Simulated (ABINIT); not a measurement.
# CaO: electron bands

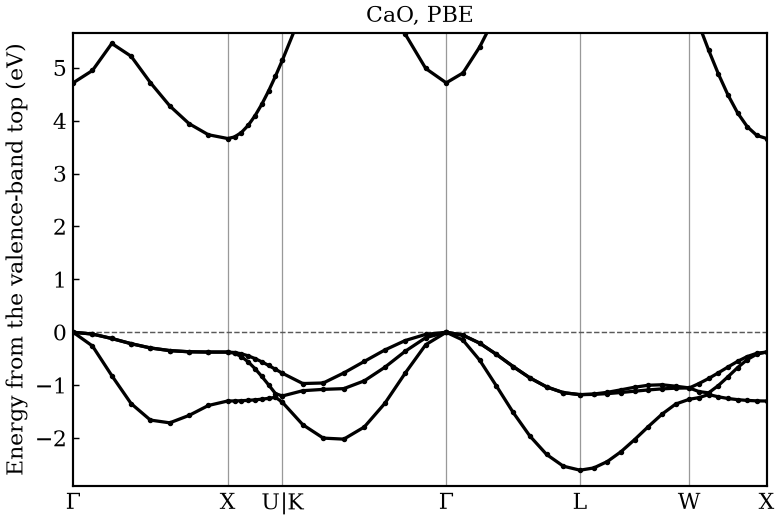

Lime (CaO) in the cubic space group Fm3̄m; a = 4.813 Å. The plot shows bands calculated in ABINIT with the PBE functional (a plane-wave cutoff of 980 eV). Dots are the computed points. Zero is the top of the valence band.

On the lines shown, the highest filled state is at Γ, the lowest empty one at X. That makes an indirect gap of 3.66 eV. Vertical transitions start at 4.04 eV, at X. The top valence bands (3 of them) reach down to −2.6 eV. PBE as a rule gives too small a gap, so the measured one is probably larger.

Wall times in the study that this comes from, which may hold more runs than are used here (ABINIT, PBE, CaO, 2 atoms, cutoff 36 Ha), all on 8 MPI ranks of Arm Neoverse N1, shared host:

| run | k-mesh | wall time |
| --- | --- | --- |
| SCF | 8×8×8 | 9.2 s |
| bands | – | 8.2 s |

Each time is that of one step. Some steps read the files of earlier runs, which need not all be listed here.
